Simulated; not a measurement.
# LaAl5Cl: one candidate of a structure search, part 2 of 4

The task: take a trial cell of LaAl5Cl to zero force and stress.

DFT PBE, scalar-relativistic, plane waves, PAW. Earlier steps stand in the parts before.

## 3. A loose first relaxation

File input.yaml:

```yaml
crystal:
  lattice:
    - [4.35813156, 0.0, 0.0]
    - [0.0, 4.35813156, 0.0]
    - [0.0, 0.0, 7.06581938]
  atoms:
    - { symbol: La, position: [0.0, 0.0, 0.0] }
    - { symbol: Al, position: [0.0, 0.5, 0.3064234] }
    - { symbol: Al, position: [0.0, 0.5, 0.6935766] }
    - { symbol: Al, position: [0.5, 0.0, 0.3064234] }
    - { symbol: Al, position: [0.5, 0.0, 0.6935766] }
    - { symbol: Al, position: [0.5, 0.5, 0.0] }
    - { symbol: Cl, position: [0.0, 0.0, 0.5] }
basis:
  ecutwfc: 420
kpoints:
  mp_grid: { grid: [4, 4, 4] }
hamiltonian:
  xc: pbe
scf:
  occupations: { method: gaussian, width: 0.1 }
  lower_state_search: "off"
output:
  forces: true
  stress: true
  eigenvalues: true
relax:
  adjacent_minimum: "off"
  f_tol: 0.04
  max_steps: 70
  cell: { stress_tol: 0.4 }
```

Started as:

```
$ dft run input.yaml --threads 1 --pin off --max-ram 2048MiB --backend cpu --events-out ev --progress --plain --runs-dir out
```

What it wrote:

```text
Warning: RAYON_NUM_THREADS=1 ignored (pool sized by the plan → 1); use --threads N
Engine: dft, aarch64-unknown-linux-gnu
[... 5 set-up lines as earlier in the session ...]
  parameter kappa = 0.804
  parameter beta = 0.06672455060314922
  exchange = pbe_x(kappa = kappa, mu = beta*pi^2/3)
  correlation = pbe_c(beta = beta)
Crystal: 7 atoms, lattice volume = 134.203 Å³
Basis set: ecut = 420 eV, 2607 PW (Γ), exchange–correlation on 60×60×96 points (8 copies of the dense FFT grid, shifted against one another)
Bands: 24, of which v1, the nominal top of the filled ones, is band 17 counted from 1 (16 counted from 0)
[... 1 set-up line as earlier in the session ...]
Space group: P4/mmm (ITA 123), of the structure as read, at distance tolerance 5.1e-5 Å
k-points: 18 of 64
Non-local potential: La, projectors of the file, l = 0: 3, l = 1: 2, l = 2: 2, l = 3: 3
Non-local potential: Al, projectors of the file, l = 0: 2, l = 1: 2, l = 2: 1
Non-local potential: Cl, projectors of the file, l = 0: 2, l = 1: 2, l = 2: 2
PAW form: soft (Blöchl's): semilocal exchange-correlation on the pseudo side does not see the compensation charge
PAW one-centre angular grid: La, 590 points (default); XC on 64 Gauss nodes
PAW one-centre angular grid: Al, 110 points (default); XC on 64 Gauss nodes
PAW one-centre angular grid: Cl, 110 points (default); XC on 64 Gauss nodes
Initial density: superposition of atomic densities (neutral atoms: chi_scale 0, normalization atom), corrected by the library's trained network
Initial wavefunctions: pseudopotential atomic-orbital guess
Functional: x = pbe(κ = 0.804, μ = 0.2195149727645171), c = pbe(β = 0.06672455060314922)
SCF iter   1: F=—  HF=-10014.937435 eV  |F-HF|=—  |Δ(HF+E_count)|=         —  Δρ=3.76e-3  dr2=4.51e-2  ethr=1.77e-3  ⟨swp⟩=6.3  Hψ=2210  notcnv=0
preconditioner: auto → Kerker (q_TF=auto, 2.159 Å⁻¹)  [metal: Δε(μ)=0.064 eV  Ē_g=8.280 eV  σ=0.100 eV  W_gap=0.34  n_scr=20 (ndim 8)  ℏωp=17.3 eV  f_vac=0.000  D(μ)=4.80/eV (n_scr^D=36)]
SCF iter   2: F=—  HF=-10014.931775 eV  |F-HF|=—  |Δ(HF+E_count)|=   5.66e-3  Δρ=2.03e-3  dr2=1.30e-2  ethr=1.37e-4  ⟨swp⟩=1.4  Hψ=596  notcnv=0  defer=5
SCF iter   3: F=—  HF=-10014.930204 eV  |F-HF|=—  |Δ(HF+E_count)|=   1.57e-3  Δρ=4.25e-4  dr2=3.24e-4  ethr=3.93e-5  ⟨swp⟩=2.2  Hψ=618  notcnv=0  defer=5
SCF iter   4: F=—  HF=-10014.930213 eV  |F-HF|=—  |Δ(HF+E_count)|=   8.30e-6  Δρ=1.41e-4  dr2=4.55e-5  ethr=9.83e-7  ⟨swp⟩=2.5  Hψ=620  notcnv=0  defer=5
SCF iter   5: F=—  HF=-10014.930458 eV  |F-HF|=—  |Δ(HF+E_count)|=   2.46e-4  Δρ=4.01e-5  dr2=4.56e-6  ethr=1.38e-7  ⟨swp⟩=2.2  Hψ=571  notcnv=0  defer=6
SCF iter   6: F=—  HF=-10014.930458 eV  |F-HF|=—  |Δ(HF+E_count)|=   1.30e-7  Δρ=1.04e-5  dr2=4.39e-7  ethr=1.38e-8  ⟨swp⟩=2.4  Hψ=612  notcnv=0  defer=6
SCF iter   7: F=-10014.930458 eV  HF=-10014.930458 eV  |F-HF|=6.12e-9  |Δ(HF+E_count)|=   6.03e-8  Δρ=2.35e-6  dr2=1.49e-8  ethr=3.03e-10  ⟨swp⟩=9.6  Hψ=2051  notcnv=0
SCF 1 converged in 7 iterations: F = -10014.930458 eV  dr2 = 1.49e-8
relax step   1: F+E_penalty+E_count = -10014.93045816 eV  Δ(F+E_penalty+E_count) = +0.000e0 eV  max|allowed force component| = 2.713e-1 eV/Å  Δτ_max = 0.0000 Å  P = +10.300 GPa  Ω = 134.203 Å³  (7 SCF iters, dr2 threshold 1.00e-7 eV, accepted)
Crystal: 7 atoms, lattice volume = 149.632 Å³
Basis set: ecut = 420 eV, 2919 PW (Γ), exchange–correlation on 60×60×96 points (8 copies of the dense FFT grid, shifted against one another)
Initial density: handed on by an earlier stage of this run
Initial wavefunctions: those handed on with the density
SCF iter   1: F=—  HF=-10015.989657 eV  |F-HF|=—  |Δ(HF+E_count)|=         —  Δρ=1.33e-2  dr2=2.33e0  ethr=3.10e-3  ⟨swp⟩=11.6  Hψ=2660  notcnv=0
preconditioner: auto → Kerker (q_TF=auto, 2.121 Å⁻¹)  [metal: Δε(μ)=0.017 eV  Ē_g=8.125 eV  σ=0.100 eV  W_gap=0.10  n_scr=20 (ndim 8)  ℏωp=16.3 eV  f_vac=0.000  D(μ)=4.78/eV (n_scr^D=36)]
SCF iter   2: F=—  HF=-10015.721803 eV  |F-HF|=—  |Δ(HF+E_count)|=   2.68e-1  Δρ=6.15e-3  dr2=5.24e-1  ethr=3.10e-3  ⟨swp⟩=3.0  Hψ=692  notcnv=0  defer=32
SCF iter   3: F=—  HF=-10015.648957 eV  |F-HF|=—  |Δ(HF+E_count)|=   7.28e-2  Δρ=1.69e-3  dr2=1.12e-2  ethr=1.59e-3  ⟨swp⟩=2.9  Hψ=626  notcnv=0  defer=33
SCF iter   4: F=—  HF=-10015.647607 eV  |F-HF|=—  |Δ(HF+E_count)|=   1.35e-3  Δρ=4.43e-4  dr2=6.24e-4  ethr=3.39e-5  ⟨swp⟩=2.7  Hψ=879  notcnv=0  defer=36
SCF iter   5: F=—  HF=-10015.647653 eV  |F-HF|=—  |Δ(HF+E_count)|=   4.55e-5  Δρ=1.44e-4  dr2=7.46e-5  ethr=1.89e-6  ⟨swp⟩=2.1  Hψ=589  notcnv=0  defer=36
SCF iter   6: F=—  HF=-10015.647642 eV  |F-HF|=—  |Δ(HF+E_count)|=   1.09e-5  Δρ=3.97e-5  dr2=6.08e-6  ethr=2.26e-7  ⟨swp⟩=2.7  Hψ=709  notcnv=0  defer=36
SCF iter   7: F=-10015.647641 eV  HF=-10015.647641 eV  |F-HF|=1.77e-7  |Δ(HF+E_count)|=   3.93e-7  Δρ=1.54e-5  dr2=6.67e-7  ethr=2.12e-9  ⟨swp⟩=12.4  Hψ=2363  notcnv=0
SCF 2 converged in 7 iterations: F = -10015.647641 eV  dr2 = 6.67e-7
relax step   2: F+E_penalty+E_count = -10015.64764114 eV  Δ(F+E_penalty+E_count) = -7.172e-1 eV  max|allowed force component| = 3.306e-1 eV/Å  Δτ_max = 0.0044 Å  P = +2.838 GPa  Ω = 149.632 Å³  energy of the carried Pulay correction = -2.936e-3 eV  (7 SCF iters, dr2 threshold 7.00e-7 eV, accepted)
Crystal: 7 atoms, lattice volume = 157.672 Å³
Basis set: ecut = 420 eV, 3031 PW (Γ), exchange–correlation on 60×60×96 points (8 copies of the dense FFT grid, shifted against one another)
iter 1 solved again at ethr=9.83e-4 eV; its pass at ethr=3.10e-3 eV (dr2=3.24e-1 eV) is discarded
SCF iter   1: F=—  HF=-10015.991410 eV  |F-HF|=—  |Δ(HF+E_count)|=         —  Δρ=6.07e-3  dr2=3.24e-1  ethr=9.83e-4  ⟨swp⟩=1.3  Hψ=3590  notcnv=0
preconditioner: auto → Kerker (q_TF=auto, 2.102 Å⁻¹)  [metal: Δε(μ)=0.013 eV  Ē_g=5.369 eV  σ=0.100 eV  W_gap=0.07  n_scr=28 (ndim 8)  ℏωp=14.2 eV  f_vac=0.000  D(μ)=4.02/eV (n_scr^D=28)]
SCF iter   2: F=—  HF=-10015.947992 eV  |F-HF|=—  |Δ(HF+E_count)|=   4.34e-2  Δρ=2.94e-3  dr2=8.53e-2  ethr=9.82e-4  ⟨swp⟩=2.6  Hψ=557  notcnv=0
SCF iter   3: F=—  HF=-10015.934848 eV  |F-HF|=—  |Δ(HF+E_count)|=   1.31e-2  Δρ=7.10e-4  dr2=1.93e-3  ethr=2.59e-4  ⟨swp⟩=2.4  Hψ=699  notcnv=0  defer=12
SCF iter   4: F=—  HF=-10015.934881 eV  |F-HF|=—  |Δ(HF+E_count)|=   3.33e-5  Δρ=2.28e-4  dr2=8.80e-5  ethr=5.85e-6  ⟨swp⟩=2.3  Hψ=751  notcnv=0  defer=13
SCF iter   5: F=—  HF=-10015.934726 eV  |F-HF|=—  |Δ(HF+E_count)|=   1.55e-4  Δρ=6.53e-5  dr2=1.27e-5  ethr=2.67e-7  ⟨swp⟩=2.1  Hψ=685  notcnv=0  defer=13
SCF iter   6: F=-10015.934724 eV  HF=-10015.934724 eV  |F-HF|=2.99e-8  |Δ(HF+E_count)|=   1.81e-6  Δρ=1.82e-5  dr2=5.95e-7  ethr=2.12e-9  ⟨swp⟩=9.7  Hψ=2822  notcnv=0
the search or the solves at the SCF's close seem to have found levels that the self-consistency loop had missed (the run counts 1). By its estimate they hold under 1e-12 electrons; where the run keeps them, the occupations were computed again with them
SCF 3 converged in 6 iterations: F = -10015.934724 eV  dr2 = 5.95e-7
relax step   3: F+E_penalty+E_count = -10015.93472407 eV  Δ(F+E_penalty+E_count) = -2.871e-1 eV  max|allowed force component| = 6.257e-2 eV/Å  Δτ_max = 0.0530 Å  P = +0.294 GPa  Ω = 157.672 Å³  energy of the carried Pulay correction = -4.344e-3 eV  (6 SCF iters, dr2 threshold 7.00e-7 eV, accepted)
Crystal: 7 atoms, lattice volume = 159.412 Å³
Basis set: ecut = 420 eV, 3123 PW (Γ), exchange–correlation on 60×60×96 points (8 copies of the dense FFT grid, shifted against one another)
iter 1 solved again at ethr=1.57e-4 eV; its pass at ethr=3.10e-3 eV (dr2=5.17e-2 eV) is discarded
SCF iter   1: F=—  HF=-10015.995403 eV  |F-HF|=—  |Δ(HF+E_count)|=         —  Δρ=2.96e-3  dr2=5.27e-2  ethr=1.57e-4  ⟨swp⟩=2.0  Hψ=3235  notcnv=0
preconditioner: auto → Kerker (q_TF=auto, 2.098 Å⁻¹)  [metal: Δε(μ)=0.019 eV  Ē_g=5.233 eV  σ=0.100 eV  W_gap=0.11  n_scr=28 (ndim 8)  ℏωp=14.1 eV  f_vac=0.000  D(μ)=5.31/eV (n_scr^D=36)]
SCF iter   2: F=—  HF=-10015.987969 eV  |F-HF|=—  |Δ(HF+E_count)|=   7.43e-3  Δρ=1.39e-3  dr2=1.24e-2  ethr=1.57e-4  ⟨swp⟩=1.1  Hψ=433  notcnv=0
SCF iter   3: F=—  HF=-10015.985939 eV  |F-HF|=—  |Δ(HF+E_count)|=   2.03e-3  Δρ=2.79e-4  dr2=2.15e-4  ethr=3.77e-5  ⟨swp⟩=2.2  Hψ=611  notcnv=0
SCF iter   4: F=—  HF=-10015.985787 eV  |F-HF|=—  |Δ(HF+E_count)|=   1.52e-4  Δρ=1.06e-4  dr2=2.36e-5  ethr=6.50e-7  ⟨swp⟩=2.4  Hψ=699  notcnv=0
SCF iter   5: F=—  HF=-10015.985788 eV  |F-HF|=—  |Δ(HF+E_count)|=   1.57e-6  Δρ=1.95e-5  dr2=1.05e-6  ethr=7.14e-8  ⟨swp⟩=2.6  Hψ=719  notcnv=0
SCF iter   6: F=-10015.985789 eV  HF=-10015.985789 eV  |F-HF|=1.51e-8  |Δ(HF+E_count)|=   2.08e-7  Δρ=5.42e-6  dr2=9.02e-8  ethr=2.12e-9  ⟨swp⟩=9.4  Hψ=2469  notcnv=0
the search or the solves at the SCF's close seem to have found levels that the self-consistency loop had missed (the run counts 2). By its estimate they hold under 1e-12 electrons; where the run keeps them, the occupations were computed again with them
SCF 4 converged in 6 iterations: F = -10015.985789 eV  dr2 = 9.02e-8
relax step   4: F+E_penalty+E_count = -10015.98578867 eV  Δ(F+E_penalty+E_count) = -5.106e-2 eV  max|allowed force component| = 5.477e-2 eV/Å  Δτ_max = 0.0242 Å  P = -0.063 GPa  Ω = 159.412 Å³  energy of the carried Pulay correction = -4.638e-3 eV  (6 SCF iters, dr2 threshold 7.00e-7 eV, accepted)
Crystal: 7 atoms, lattice volume = 160.654 Å³
Basis set: ecut = 420 eV, 3137 PW (Γ), exchange–correlation on 60×60×96 points (8 copies of the dense FFT grid, shifted against one another)
iter 1 solved again at ethr=6.85e-4 eV; its pass at ethr=3.10e-3 eV (dr2=2.26e-1 eV) is discarded
SCF iter   1: F=—  HF=-10016.092549 eV  |F-HF|=—  |Δ(HF+E_count)|=         —  Δρ=6.63e-3  dr2=2.26e-1  ethr=6.85e-4  ⟨swp⟩=1.7  Hψ=3468  notcnv=0
preconditioner: auto → Kerker (q_TF=auto, 2.096 Å⁻¹)  [metal: Δε(μ)=0.079 eV  Ē_g=5.242 eV  σ=0.100 eV  W_gap=0.39  n_scr=28 (ndim 8)  ℏωp=14.0 eV  f_vac=0.000  D(μ)=3.61/eV (n_scr^D=20)]
SCF iter   2: F=—  HF=-10016.055405 eV  |F-HF|=—  |Δ(HF+E_count)|=   3.71e-2  Δρ=3.54e-3  dr2=6.90e-2  ethr=6.85e-4  ⟨swp⟩=2.4  Hψ=551  notcnv=0
SCF iter   3: F=—  HF=-10016.040169 eV  |F-HF|=—  |Δ(HF+E_count)|=   1.52e-2  Δρ=6.39e-4  dr2=5.10e-4  ethr=2.09e-4  ⟨swp⟩=2.6  Hψ=866  notcnv=0
SCF iter   4: F=—  HF=-10016.039968 eV  |F-HF|=—  |Δ(HF+E_count)|=   2.00e-4  Δρ=2.28e-4  dr2=1.30e-4  ethr=1.54e-6  ⟨swp⟩=2.1  Hψ=737  notcnv=0
SCF iter   5: F=—  HF=-10016.039958 eV  |F-HF|=—  |Δ(HF+E_count)|=   1.09e-5  Δρ=6.21e-5  dr2=1.35e-5  ethr=3.95e-7  ⟨swp⟩=2.1  Hψ=585  notcnv=0
SCF iter   6: F=—  HF=-10016.039957 eV  |F-HF|=—  |Δ(HF+E_count)|=   8.47e-7  Δρ=1.45e-5  dr2=8.04e-7  ethr=4.08e-8  ⟨swp⟩=2.6  Hψ=714  notcnv=0
SCF iter   7: F=-10016.039957 eV  HF=-10016.039957 eV  |F-HF|=2.34e-8  |Δ(HF+E_count)|=   1.04e-7  Δρ=3.62e-6  dr2=5.73e-8  ethr=2.12e-9  ⟨swp⟩=8.2  Hψ=2258  notcnv=0
SCF 5 converged in 7 iterations: F = -10016.039957 eV  dr2 = 5.73e-8
relax step   5: F+E_penalty+E_count = -10016.03995660 eV  Δ(F+E_penalty+E_count) = -5.417e-2 eV  max|allowed force component| = 6.154e-2 eV/Å  Δτ_max = 0.0145 Å  P = -0.208 GPa  Ω = 160.654 Å³  energy of the carried Pulay correction = -4.847e-3 eV  (7 SCF iters, dr2 threshold 7.00e-7 eV, accepted)
Crystal: 7 atoms, lattice volume = 160.233 Å³
Basis set: ecut = 420 eV, 3145 PW (Γ), exchange–correlation on 60×60×96 points (8 copies of the dense FFT grid, shifted against one another)
iter 1 solved again at ethr=8.50e-6 eV; its pass at ethr=3.10e-3 eV (dr2=2.80e-3 eV) is discarded
SCF iter   1: F=—  HF=-10016.042779 eV  |F-HF|=—  |Δ(HF+E_count)|=         —  Δρ=7.09e-4  dr2=2.87e-3  ethr=8.50e-6  ⟨swp⟩=2.7  Hψ=3213  notcnv=0
preconditioner: auto → Kerker (q_TF=auto, 2.097 Å⁻¹)  [metal: Δε(μ)=0.049 eV  Ē_g=5.178 eV  σ=0.100 eV  W_gap=0.26  n_scr=28 (ndim 8)  ℏωp=14.1 eV  f_vac=0.000  D(μ)=3.80/eV (n_scr^D=28)]
SCF iter   2: F=—  HF=-10016.042318 eV  |F-HF|=—  |Δ(HF+E_count)|=   4.61e-4  Δρ=3.65e-4  dr2=9.10e-4  ethr=8.50e-6  ⟨swp⟩=1.0  Hψ=432  notcnv=0
SCF iter   3: F=—  HF=-10016.042167 eV  |F-HF|=—  |Δ(HF+E_count)|=   1.51e-4  Δρ=9.23e-5  dr2=1.50e-5  ethr=2.76e-6  ⟨swp⟩=2.0  Hψ=569  notcnv=0
SCF iter   4: F=—  HF=-10016.042028 eV  |F-HF|=—  |Δ(HF+E_count)|=   1.40e-4  Δρ=2.69e-5  dr2=2.92e-6  ethr=4.54e-8  ⟨swp⟩=2.0  Hψ=721  notcnv=0
SCF iter   5: F=—  HF=-10016.042027 eV  |F-HF|=—  |Δ(HF+E_count)|=   3.65e-7  Δρ=8.14e-6  dr2=3.25e-7  ethr=8.84e-9  ⟨swp⟩=2.5  Hψ=688  notcnv=0
SCF iter   6: F=-10016.042027 eV  HF=-10016.042027 eV  |F-HF|=6.27e-9  |Δ(HF+E_count)|=   1.89e-8  Δρ=2.60e-6  dr2=2.58e-8  ethr=7.17e-10  ⟨swp⟩=7.5  Hψ=2274  notcnv=0
SCF 6 converged in 6 iterations: F = -10016.042027 eV  dr2 = 2.58e-8
relax step   6: F+E_penalty+E_count = -10016.04202713 eV  Δ(F+E_penalty+E_count) = -2.071e-3 eV  max|allowed force component| = 1.972e-2 eV/Å  Δτ_max = 0.0091 Å  P = -0.108 GPa  Ω = 160.233 Å³  energy of the carried Pulay correction = -4.776e-3 eV  (6 SCF iters, dr2 threshold 2.37e-7 eV, accepted)
Basis set: ecut = 420 eV, 3145 PW (Γ), exchange–correlation on 72×72×90 points (8 copies of the dense FFT grid, shifted against one another)
Initial wavefunctions: pseudopotential atomic-orbital guess (no wavefunctions were taken with the density)
iter 1 solved again at ethr=2.48e-7 eV; its pass at ethr=3.10e-3 eV (dr2=8.18e-5 eV) is discarded
SCF iter   1: F=—  HF=-10016.074364 eV  |F-HF|=—  |Δ(HF+E_count)|=         —  Δρ=3.73e-4  dr2=3.25e-5  ethr=2.48e-7  ⟨swp⟩=3.4  Hψ=3498  notcnv=0
preconditioner: auto → Kerker (q_TF=auto, 2.097 Å⁻¹)  [metal: Δε(μ)=0.044 eV  Ē_g=5.183 eV  σ=0.100 eV  W_gap=0.24  n_scr=28 (ndim 8)  ℏωp=14.1 eV  f_vac=0.000  D(μ)=3.88/eV (n_scr^D=28)]
SCF iter   2: F=—  HF=-10016.074691 eV  |F-HF|=—  |Δ(HF+E_count)|=   3.27e-4  Δρ=1.98e-4  dr2=9.30e-6  ethr=9.84e-8  ⟨swp⟩=2.4  Hψ=719  notcnv=0
SCF iter   3: F=—  HF=-10016.074768 eV  |F-HF|=—  |Δ(HF+E_count)|=   7.63e-5  Δρ=7.05e-6  dr2=3.42e-8  ethr=2.82e-8  ⟨swp⟩=2.0  Hψ=723  notcnv=0
SCF iter   4: F=—  HF=-10016.074769 eV  |F-HF|=—  |Δ(HF+E_count)|=   1.05e-6  Δρ=2.08e-6  dr2=4.72e-9  ethr=1.36e-11  ⟨swp⟩=7.0  Hψ=2034  notcnv=0
SCF iter   5: F=-10016.074769 eV  HF=-10016.074769 eV  |F-HF|=1.82e-11  |Δ(HF+E_count)|=   3.10e-9  Δρ=3.78e-7  dr2=2.28e-10  ethr=1.36e-11  ⟨swp⟩=4.1  Hψ=1425  notcnv=0
SCF 7 converged in 5 iterations: F = -10016.074769 eV  dr2 = 2.28e-10
relax step   7: F+E_penalty+E_count = -10016.07476860 eV  Δ(F+E_penalty+E_count) = -3.274e-2 eV  max|allowed force component| = 1.932e-2 eV/Å  Δτ_max = 0.0000 Å  P = +0.106 GPa  Ω = 160.233 Å³  stress off target by 2.46e-1 GPa  SCF on the basis re-selected at this cell (its energy is not comparable with the rows above)  (5 SCF iters)
basis re-selected at this cell: Δ(F+E_penalty+E_count) = -3.274e-2 eV, ΔP = +0.215 GPa vs the last step (what re-selecting the basis moved, of the pressure what is left beyond the Pulay correction that the steps carried, after the strain that the cell walked since its last selection, with what the two solves' SCF thresholds leave and, on support functions, any second-order correction that the steps lacked; it is no measure of the basis error at this ecutwfc). The dense FFT grid was sized anew with the basis: this SCF ran on 36×36×45 points, the steps before it on 30×30×48, so part of this shift can come from that change (see relax.cell in the input reference). This SCF's stress stands 2.46e-1 GPa from its target on what of the cell is left free (relax.cell.stress_tol is 4.00e-1 GPa) and its largest allowed force component is 1.93e-2 eV/Å (relax.f_tol is 4.00e-2 eV/Å): within both
SCF converged after 5 iterations
Free energy (F): -10016.074769 eV
Harris-Foulkes:  -10016.074769 eV  (|F-HF|=1.82e-11)
Internal energy: -10016.055335 eV  (E = F + TS)
E sigma→0 (E₀):  -10016.065052 eV
Entropy (-TS):   -0.019433 eV (-2.776 meV/atom)
Fermi energy:    7.225472 eV
--- Per-component energies (eV) ---
  E_band       = -51.831111
  E_kinetic    = 457.690084
  E_local      = -811.789352  (includes V_loc(G=0)·N_el)
  E_nonlocal   = 178.685207
  E_hartree    = 304.417435
  E_xc         = -439.851914
  E_vxc        = -407.431293  (∫ρ·V_xc dr)
  E_paw        = -8411.561743  (= ΣΔE_a)
  E_vpaw       = -77.820436  (= ΣTr[D̂ρ^β])
  E_aug_tail   = 0.000083  (compensation charges beyond the density's cutoff)
  E_ewald      = -1293.645134
  E_smearing   = -0.019433  (= −TS)
  E_closure    = 0.000000  (closes the sum)
  Σ components = -10016.074769   (vs F -10016.074769, Δ=0.00e0)
--- Forces (eV/Å), atoms counted from 1 ---
  atom   1  La     0.00000000    -0.00000000     0.00000000
  atom   2  Al    -0.00000000    -0.00000000     0.01932055
  atom   3  Al     0.00000000     0.00000000    -0.01932055
  atom   4  Al     0.00000000    -0.00000000     0.01932055
  atom   5  Al    -0.00000000     0.00000000    -0.01932055
  atom   6  Al    -0.00000000     0.00000000     0.00000000
  atom   7  Cl     0.00000000     0.00000000     0.00000000
  max |Σ_I F_I| component: 1.04e-17 eV/Å
--- Stress (GPa, compression-positive) ---
        0.245808       0.000000       0.000000
        0.000000       0.245808      -0.000000
        0.000000      -0.000000      -0.172214
  P = ⅓ Tr σ = 0.1065 GPa (1.065 kbar)
--- Band table (eV; the first three rows and the last of 18) ---
  k-point 0: bands = ["-25.4341", "-10.3177", "-9.4708", "-9.2625", "-9.2625", "-0.3735", "0.5693", "0.7997", "0.7997", "2.6135", "3.4585", "3.8229", "5.6599", "5.7536", "5.7536", "6.2527", "6.2527", "6.2701", "7.5159", "8.1518", "8.9221", "9.0675", "9.0675", "9.1653"]
  k-point 1: bands = ["-25.4340", "-10.4866", "-9.2618", "-9.2618", "-9.2383", "-0.5228", "0.6543", "0.7534", "0.7534", "2.2386", "2.8246", "4.5278", "5.3102", "5.9427", "5.9427", "6.4285", "6.4285", "7.5907", "7.9042", "8.2139", "8.8641", "8.8641", "9.0987", "9.1344"]
  k-point 2: bands = ["-25.4338", "-10.6086", "-9.2611", "-9.2611", "-9.0502", "-0.7116", "0.7091", "0.7091", "1.1870", "1.2328", "3.3322", "3.6223", "6.0820", "6.0820", "6.6958", "6.7508", "6.7508", "7.7019", "8.2851", "8.4549", "8.5577", "8.5577", "8.9160", "9.0950"]
  k-point 17: bands = ["-25.4292", "-10.5372", "-9.3481", "-9.3481", "-9.0344", "-0.5585", "-0.5585", "0.3714", "1.7036", "3.0890", "3.0890", "4.0211", "4.6636", "4.6636", "7.4025", "7.4025", "7.5031", "7.5860", "8.2733", "8.2733", "8.6412", "8.8763", "9.1706", "9.1706"]
--- Relaxed structure (6 steps of the walk, 6 accepted, 1 SCFs on fresh bases) ---
  F+E_penalty+E_count = -10016.07476860 eV   max|allowed force component| = 1.932e-2 eV/Å   (the final SCF, on the basis selected at the relaxed cell)
  cell:  # Å, volume = 160.2333 Å³
    - [4.993778751829308, 5.046295435449705e-34, -2.4693547206972162e-33]
    - [5.046295435449705e-34, 4.993778751829308, -7.17239960368486e-34]
    - [-1.4784908455956528e-33, -1.162857968446019e-33, 6.4253115946936665]
  atoms:
    - { symbol: La, position: [-8.269210167558542e-35, 5.109658732279621e-35, -3.331910211579669e-19] }
    - { symbol: Al, position: [-1.4739601445154735e-33, 0.5, 0.2953530131683159] }
    - { symbol: Al, position: [-1.2212391855946164e-33, 0.5, 0.7046469868316839] }
    - { symbol: Al, position: [0.5, -1.4845630100542145e-35, 0.2953530131683159] }
    - { symbol: Al, position: [0.5, -5.765628434396602e-35, 0.7046469868316839] }
    - { symbol: Al, position: [0.5, 0.5, -3.331910211579669e-19] }
    - { symbol: Cl, position: [5.465508809458877e-33, -6.870419511646249e-35, 0.49999999999999994] }
```

Run time: 33 s. Hardware: 1 thread of Arm Neoverse V1, shared host; peak memory 0.41 GiB.

Step by step:

| step | E - E(step 1) (eV/cell) | largest force component (eV/Å) | pressure (GPa) | volume (Å³) |
| --- | --- | --- | --- | --- |
| 1 | 0.0000 | 0.2713 | 10.30 | 134.20 |
| 2 | -0.7172 | 0.3306 | 2.84 | 149.63 |
| 3 | -1.0043 | 0.0626 | 0.29 | 157.67 |
| 4 | -1.0553 | 0.0548 | -0.06 | 159.41 |
| 5 | -1.1095 | 0.0615 | -0.21 | 160.65 |
| 6 | -1.1116 | 0.0197 | -0.11 | 160.23 |
| 7 | -1.1443 | 0.0193 | 0.11 | 160.23 |

Step 1 is the start. Step 7 repeats the geometry before it on a plane-wave basis chosen anew for that cell, so its energy need not be comparable with the rows above.

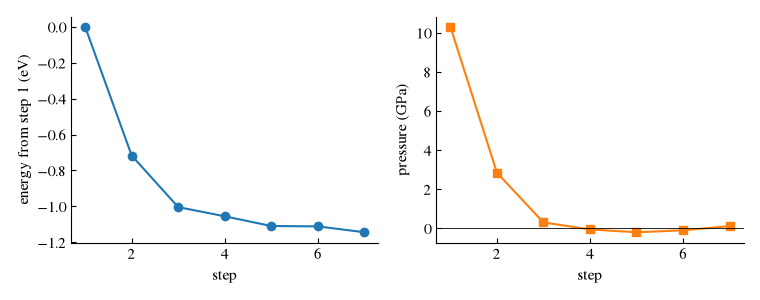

Energy and pressure along the relaxation.

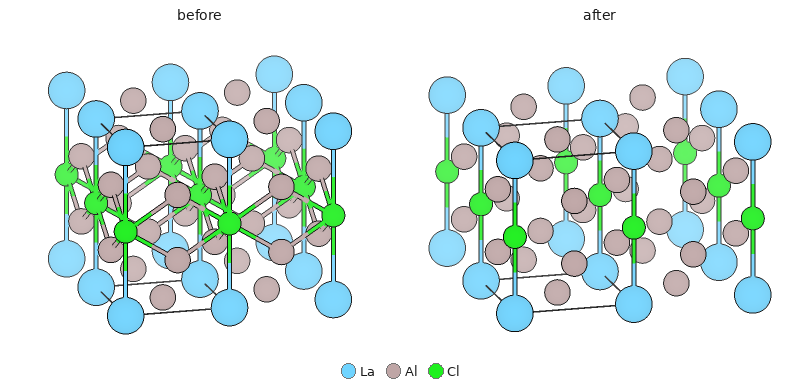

Before and after, at one scale.

|  | before | after | change |
| --- | --- | --- | --- |
| a (Å) | 4.358 | 4.994 | +14.6 % |
| b (Å) | 4.358 | 4.994 | +14.6 % |
| c (Å) | 7.066 | 6.425 | -9.1 % |
| volume (Å³/atom) | 19.17 | 22.89 | +19.4 % |
| shortest distance (Å) | 2.573 | 2.630 | +2.2 % |
| space group (0.01 Å) | P4/mmm | P4/mmm | same |

The run keeps the 16 symmetry operations of the start, so it could not have lowered the symmetry.

(Part 2 of 4 ends here.)
